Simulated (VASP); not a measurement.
**Run report: Cu, geometry relaxation (part 1 of 2)**

Cu (Fm-3m, 1 atom in the cell), computed with Kohn-Sham DFT of a periodic cell, PBE, VASP PAW PBE potentials, recommended, no spin polarisation (VASP 6.6.1).

The structure derives from an entry of the Crystallography Open Database.

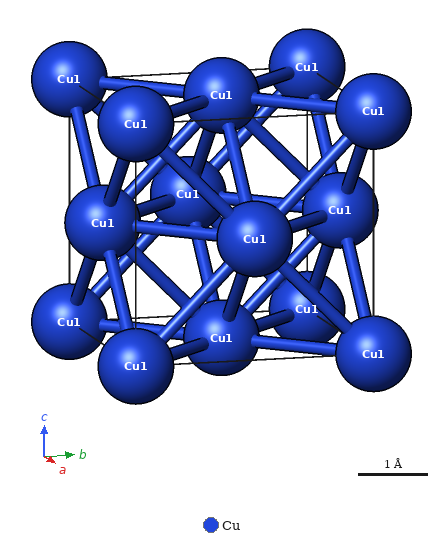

*The structure as given in the input (ball-and-stick view of the cell 4 times as large as that of the calculation, set on its symmetry axes, seen slightly off an axis; atoms are numbered from 1 in the order of the input).*

### Key numbers

- outcome: converged
- space group (tolerance 0.01 Å): Fm-3m (225)
- electrons treated: 11
- free energy: −3.7357 eV
- Fermi energy: 7.358 eV
- gap on the k-point mesh: none (metallic)
- pressure: 0.01 GPa
- final volume: 12.01 Å³
- largest force (length of the vector) at the end: under 0.001 eV/Å
- final cell: a = 2.570 Å, b = 2.570 Å, c = 2.570 Å, α = 60.00°, β = 60.00°, γ = 60.00°
- hardware: 1 thread of Intel Xeon (Emerald Rapids), 360 GiB of memory available, shared host
- wall time: 27 s
- peak memory: 0.13 GiB

### INCAR
```
ALGO = Fast ; EDIFF = 1E-7
EDIFFG = -0.002 ; ENCUT = 350
GGA = PE ; IBRION = 2
ISIF = 3 ; ISMEAR = 0
LASPH = True ; LCHARG = False
LREAL = False ; LWAVE = False
NELM = 60 ; NSW = 80
PREC = Accurate ; SIGMA = 0.1
```

### KPOINTS
```
k-points
0
Gamma
  20 20 20
```

### POSCAR
```
Cu
1.0
    0.0000000000      1.8075000000      1.8075000000
    1.8075000000      0.0000000000      1.8075000000
    1.8075000000      1.8075000000      0.0000000000
Cu
1
Direct
    0.0000000000      0.0000000000      0.0000000000
```

Launch command:
```bash
cat potpaw_PBE.64/Cu/POTCAR > POTCAR
mpirun -np 1 vasp_std > vasp.out
```

### OSZICAR
```
N       E                     dE             d eps       ncg     rms          rms(c)
DAV:   1     0.288272609374E+02    0.28827E+02   -0.45421E+03  4756   0.155E+03
DAV:   2    -0.432292704560E+01   -0.33150E+02   -0.31439E+02  4637   0.175E+02
DAV:   3    -0.463114570449E+01   -0.30822E+00   -0.30749E+00  5580   0.241E+01
DAV:   4    -0.463308261938E+01   -0.19369E-02   -0.19368E-02  5650   0.167E+00
DAV:   5    -0.463310595107E+01   -0.23332E-04   -0.23333E-04  5353   0.149E-01    0.764E+00
RMM:   6    -0.407080042081E+01    0.56231E+00   -0.53990E+00  4630   0.568E+01    0.436E+00
RMM:   7    -0.374491760663E+01    0.32588E+00   -0.98368E-01  4626   0.253E+01    0.104E+00
RMM:   8    -0.373577747476E+01    0.91401E-02   -0.29285E-02  4613   0.213E+00    0.315E-01
RMM:   9    -0.373416251974E+01    0.16150E-02   -0.83223E-03  4672   0.236E+00    0.309E-02
RMM:  10    -0.373431979123E+01   -0.15727E-03   -0.13012E-03  4966   0.447E-01    0.186E-02
RMM:  11    -0.373434668583E+01   -0.26895E-04   -0.23800E-04  4657   0.372E-01    0.458E-02
RMM:  12    -0.373432183044E+01    0.24855E-04   -0.74034E-05  4659   0.180E-01    0.135E-03
RMM:  13    -0.373432497262E+01   -0.31422E-05   -0.25043E-05  4964   0.564E-02    0.278E-03
RMM:  14    -0.373432524252E+01   -0.26989E-06   -0.22634E-06  4597   0.197E-02    0.266E-03
RMM:  15    -0.373432532623E+01   -0.83714E-07   -0.26774E-07  3340   0.544E-03
   1 F= -.37343253E+01 E0= -.37336666E+01  d E =-.373433E+01
       N       E                     dE             d eps       ncg     rms          rms(c)
DAV:   1    -0.389808126253E+01   -0.16376E+00   -0.31684E+00  4814   0.459E+01    0.328E+00
RMM:   2    -0.378013195792E+01    0.11795E+00   -0.71628E-01  4646   0.195E+01    0.145E+00
RMM:   3    -0.374020371952E+01    0.39928E-01   -0.10105E-01  4634   0.832E+00    0.643E-01
RMM:   4    -0.373613661083E+01    0.40671E-02   -0.83491E-03  4684   0.139E+00    0.247E-01
RMM:   5    -0.373522412312E+01    0.91249E-03   -0.29829E-03  4639   0.143E+00    0.357E-02
RMM:   6    -0.373530852407E+01   -0.84401E-04   -0.55090E-04  4667   0.259E-01    0.636E-02
RMM:   7    -0.373524851054E+01    0.60014E-04   -0.24202E-04  4652   0.382E-01    0.107E-02
RMM:   8    -0.373525090557E+01   -0.23950E-05   -0.23381E-05  5187   0.685E-02    0.561E-03
RMM:   9    -0.373525100097E+01   -0.95404E-07   -0.33788E-06  4780   0.244E-02    0.343E-03
RMM:  10    -0.373525102645E+01   -0.25472E-07   -0.40761E-07  3710   0.804E-03
   2 F= -.37352510E+01 E0= -.37345723E+01  d E =-.925700E-03
       N       E                     dE             d eps       ncg     rms          rms(c)
DAV:   1    -0.375941006867E+01   -0.24159E-01   -0.43972E-01  4878   0.165E+01    0.129E+00
RMM:   2    -0.374370576725E+01    0.15704E-01   -0.11561E-01  4643   0.803E+00    0.616E-01
RMM:   3    -0.373631752248E+01    0.73882E-02   -0.19003E-02  4635   0.357E+00    0.231E-01
RMM:   4    -0.373584146467E+01    0.47606E-03   -0.86522E-04  4653   0.392E-01    0.883E-02
RMM:   5    -0.373572980797E+01    0.11166E-03   -0.37780E-04  4656   0.511E-01    0.136E-02
RMM:   6    -0.373573256937E+01   -0.27614E-05   -0.54764E-05  4687   0.894E-02    0.150E-02
RMM:   7    -0.373572861820E+01    0.39512E-05   -0.10845E-05  4646   0.772E-02    0.708E-04
RMM:   8    -0.373572873497E+01   -0.11677E-06   -0.20294E-06  4478   0.173E-02    0.578E-04
RMM:   9    -0.373572874475E+01   -0.97780E-08   -0.25805E-07  3393   0.812E-03
   3 F= -.37357287E+01 E0= -.37350572E+01  d E =-.140342E-02
       N       E                     dE             d eps       ncg     rms          rms(c)
DAV:   1    -0.373575509670E+01   -0.26362E-04   -0.49355E-04  4997   0.557E-01    0.426E-02
RMM:   2    -0.373573679990E+01    0.18297E-04   -0.12534E-04  4643   0.263E-01    0.201E-02
RMM:   3    -0.373572885200E+01    0.79479E-05   -0.19714E-05  4631   0.115E-01    0.780E-03
RMM:   4    -0.373572851712E+01    0.33488E-06   -0.10359E-06  4571   0.141E-02    0.296E-03
RMM:   5    -0.373572841435E+01    0.10277E-06   -0.42914E-07  4197   0.173E-02    0.447E-04
RMM:   6    -0.373572846874E+01   -0.54394E-07   -0.68509E-08  2742   0.299E-03
   4 F= -.37357285E+01 E0= -.37350567E+01  d E =-.140314E-02
       N       E                     dE             d eps       ncg     rms          rms(c)
DAV:   1    -0.373607894687E+01   -0.35053E-03   -0.66702E-03  4921   0.205E+00    0.157E-01
RMM:   2    -0.373583937025E+01    0.23958E-03   -0.16974E-03  4643   0.968E-01    0.739E-02
RMM:   3    -0.373573443196E+01    0.10494E-03   -0.26887E-04  4633   0.426E-01    0.287E-02
RMM:   4    -0.373572602627E+01    0.84057E-05   -0.13989E-05  4637   0.513E-02    0.110E-02
RMM:   5    -0.373572422451E+01    0.18018E-05   -0.58615E-06  4624   0.637E-02    0.167E-03
RMM:   6    -0.373572414332E+01    0.81196E-07   -0.92407E-07  4372   0.113E-02
   5 F= -.37357241E+01 E0= -.37350534E+01  d E =0.432543E-05
       N       E                     dE             d eps       ncg     rms          rms(c)
DAV:   1    -0.373595291890E+01   -0.22869E-03   -0.41221E-03  4865   0.161E+00    0.124E-01
RMM:   2    -0.373579979907E+01    0.15312E-03   -0.10606E-03  4644   0.764E-01    0.583E-02
RMM:   3    -0.373573366129E+01    0.66138E-04   -0.16637E-04  4634   0.335E-01    0.228E-02
RMM:   4    -0.373572959223E+01    0.40691E-05   -0.88509E-06  4636   0.411E-02    0.869E-03
RMM:   5    -0.373572857737E+01    0.10149E-05   -0.36652E-06  4612   0.505E-02    0.133E-03
RMM:   6    -0.373572877416E+01   -0.19679E-06   -0.58020E-07  4114   0.896E-03    0.176E-03
RMM:   7    -0.373572876337E+01    0.10789E-07   -0.14470E-07  3098   0.900E-03
   6 F= -.37357288E+01 E0= -.37350572E+01  d E =-.294631E-06
```

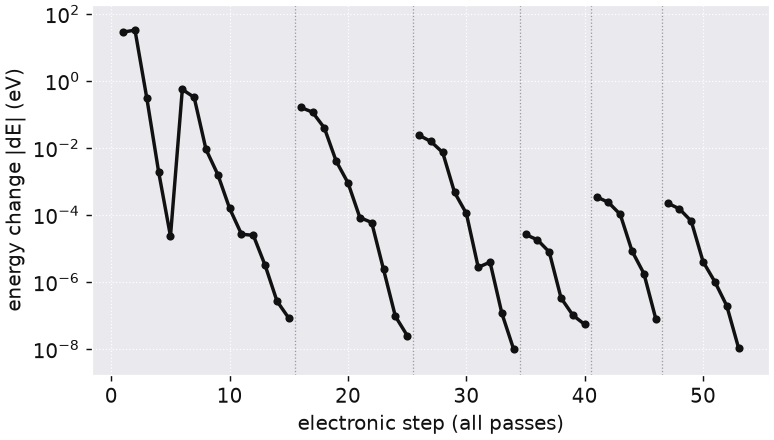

*Convergence of the self-consistent field: energy change |dE| against the electronic step. Each stretch between dotted lines is the SCF of one geometry step of a relaxation.*

The 6 ionic steps take 6 to 15 electronic steps each. The density is held fixed in the first few steps, and dE rises again when its update begins.

### Parts of OUTCAR
```
EDIFF = 1E-7
   EDIFFG = -0.002
   ENCUT = 350
   GGA = PE
   IBRION = 2
   ISIF = 3
   ISMEAR = 0
   LASPH = True
   LREAL = False
   NELM = 60
   NSW = 80
   PREC = Accurate

 ion  position               nearest neighbor table
   1  0.000  0.000  0.000-

  LATTYP: Found a face centered cubic cell.
 ALAT       =     3.6150000000

  Lattice vectors:

 A1 = (   0.0000000000,   1.8075000000,   1.8075000000)
 A2 = (   1.8075000000,   0.0000000000,   1.8075000000)
 A3 = (   1.8075000000,   1.8075000000,   0.0000000000)

Analysis of symmetry for initial positions (statically):
=====================================================================
 Subroutine PRICEL returns:
 Original cell was already a primitive cell.

 Routine SETGRP: Setting up the symmetry group for a
 face centered cubic supercell.

 Subroutine GETGRP returns: Found 48 space group operations
 (whereof 48 operations were pure point group operations)
 out of a pool of 48 trial point group operations.

The static configuration has the point symmetry O_h .

Analysis of symmetry for dynamics (positions and initial velocities):
=====================================================================
 Subroutine PRICEL returns:
 Original cell was already a primitive cell.

 Routine SETGRP: Setting up the symmetry group for a
 face centered cubic supercell.

 Subroutine GETGRP returns: Found 48 space group operations
 (whereof 48 operations were pure point group operations)
 out of a pool of 48 trial point group operations.

The dynamic configuration has the point symmetry O_h .

 Subroutine INISYM returns: Found 48 space group operations
 (whereof 48 operations are pure point group operations),
 and found     1 'primitive' translations

----------------------------------------------------------------------------------------

                                     Primitive cell

  volume of cell :      11.8104

  direct lattice vectors                    reciprocal lattice vectors
     0.000000000  1.807500000  1.807500000    -0.276625173  0.276625173  0.276625173
     1.807500000  0.000000000  1.807500000     0.276625173 -0.276625173  0.276625173
     1.807500000  1.807500000  0.000000000     0.276625173  0.276625173 -0.276625173

  length of vectors
     2.556191014  2.556191014  2.556191014     0.479128854  0.479128854  0.479128854

  position of ions in fractional coordinates (direct lattice)
     0.000000000  0.000000000  0.000000000

  ion indices of the primitive-cell ions
   primitive index   ion index
                 1           1

----------------------------------------------------------------------------------------

 KPOINTS: k-points

Automatic generation of k-mesh.
 Grid dimensions read from file:
 generate k-points for:   20   20   20

 Generating k-lattice:

  Cartesian coordinates                     Fractional coordinates (reciprocal lattice)
    -0.013831259  0.013831259  0.013831259     0.050000000  0.000000000  0.000000000
     0.013831259 -0.013831259  0.013831259     0.000000000  0.050000000  0.000000000
     0.013831259  0.013831259 -0.013831259     0.000000000  0.000000000  0.050000000

  Length of vectors
     0.023956443  0.023956443  0.023956443

  Shift w.r.t. Gamma in fractional coordinates (k-lattice)
     0.000000000  0.000000000  0.000000000

 Subroutine IBZKPT returns following result:
 ===========================================

 Found    256 irreducible k-points:

 Following reciprocal coordinates:
            Coordinates               Weight
  0.000000  0.000000  0.000000      1.000000
  0.050000  0.000000  0.000000      8.000000
  0.100000  0.000000  0.000000      8.000000
  0.150000  0.000000  0.000000      8.000000
  0.200000  0.000000  0.000000      8.000000
  0.250000  0.000000  0.000000      8.000000
  0.300000  0.000000  0.000000      8.000000
  0.350000  0.000000  0.000000      8.000000
  0.400000  0.000000  0.000000      8.000000
  0.450000  0.000000  0.000000      8.000000
  0.500000  0.000000  0.000000      4.000000
  0.050000  0.050000  0.000000      6.000000
  0.100000  0.050000  0.000000     24.000000
  0.150000  0.050000  0.000000     24.000000
  0.200000  0.050000  0.000000     24.000000
  0.250000  0.050000  0.000000     24.000000
  0.300000  0.050000  0.000000     24.000000
  0.350000  0.050000  0.000000     24.000000
  0.400000  0.050000  0.000000     24.000000
  0.450000  0.050000  0.000000     24.000000
  0.500000  0.050000  0.000000     24.000000
 -0.450000  0.050000  0.000000     24.000000
 -0.400000  0.050000  0.000000     24.000000
 -0.350000  0.050000  0.000000     24.000000
 [... further k-points ...]
   k-points           NKPTS =    256   k-points in BZ     NKDIM =    256   number of bands    NBANDS=      9
   number of dos      NEDOS =    301   number of ions     NIONS =      1
   total plane-waves  NPLWV =   4096
   dimension x,y,z NGX =    16 NGY =   16 NGZ =   16
   dimension x,y,z NGXF=    32 NGYF=   32 NGZF=   32
   ions per type =               1
   NGX,Y,Z   is equivalent  to a cutoff of  10.41, 10.41, 10.41 a.u.
   NGXF,Y,Z  is equivalent  to a cutoff of  20.81, 20.81, 20.81 a.u.
 SYSTEM =  unknown system
   PREC   = accura    normal or accurate (medium, high low for compatibility)
   ISTART =      0    job   : 0-new  1-cont  2-samecut
   ICHARG =      2    charge: 1-file 2-atom 10-const
   ISPIN  =      1    spin polarized calculation?
   LNONCOLLINEAR =      F non collinear calculations
   LSORBIT =      F    spin-orbit coupling
   LASPH  =      T    aspherical Exc in radial PAW
   ENCUT  =  350.0 eV  25.72 Ry    5.07 a.u.   3.90  3.90  3.90*2*pi/ulx,y,z
   NELM   =     60;   NELMIN=  2; NELMDL= -5     # of ELM steps
   EDIFF  = 0.1E-06   stopping-criterion for ELM
   LREAL  =      F    real-space projection
   EDIFFG = -.2E-02   stopping-criterion for IOM
   NSW    =     80    number of steps for IOM
   IBRION =      2    ionic relax: 0-MD 1-quasi-New 2-CG
   NFREE  =      1    steps in history (QN), initial steepest desc. (CG)
   ISIF   =      3    stress and relaxation
   ISYM   =      2    0-nonsym 1-usesym 2-fastsym
   POTIM  = 0.5000    time-step for ionic-motion
   TEBEG  =    0.0;   TEEND  =   0.0 temperature during run
   PSTRESS=    0.0 pullay stress
   NELECT =      11.0000    total number of electrons
   NUPDOWN=      -1.0000    fix difference up-down
   EMIN   =  10.00;   EMAX   =-10.00  energy-range for DOS
   EFERMI =   0.00;   METHOD = LEGACY
   ISMEAR =     0;   SIGMA  =   0.10  broadening in eV -4-tet -1-fermi 0-gaus
   EFERMI_NEDOS =   21; number of points for ismear=-14 and -15
   IALGO  =     68    algorithm
   IMIX   =      4    mixing-type and parameters
     AMIX     =   0.40;   BMIX     =  1.00
     AMIX_MAG =   1.60;   BMIX_MAG =  1.00
  volume/ion in A,a.u.               =      11.81        79.70
  Fermi-wavevector in a.u.,A,eV,Ry     =   1.598763  3.021224 34.777078  2.556043
  Thomas-Fermi vector in A             =   2.696162
   LORBIT       =      0    0 simple, 1 ext, 2 COOP (PROOUT), +10 PAW based schemes
   GGA     = PE    functional components
   LHFCALC =     F    Hartree Fock is set to
   AEXX    =    0.0000 exact exchange contribution
   IVDW    =     0    specifies the selected vdW correction
   LEPSILON=     F    determine dielectric tensor
   LRPA    =     F    only Hartree local field effects (RPA)
 conjugate gradient relaxation of ions
 non-spin polarized calculation
 RMM-DIIS sequential band-by-band and
 Gauss-broadening in eV      SIGMA  =   0.10
  energy-cutoff  :      350.00
  volume of cell :       11.81
 maximum number of plane-waves:       190
   NGX =  7   NGY =  7   NGZ =  7

--------------------------------------- Ionic step        1  -------------------------------------------

 number of electron      10.9999992 magnetization

 Free energy of the ion-electron system (eV)
  ---------------------------------------------------
  ext. energy  EPLUGINS =         0.00000000
  ---------------------------------------------------
  free energy    TOTEN  =        -3.73432533 eV

  energy without entropy =       -3.73300779  energy(sigma->0) =       -3.73366656

------------------------ aborting loop because EDIFF is reached ----------------------------------------
```
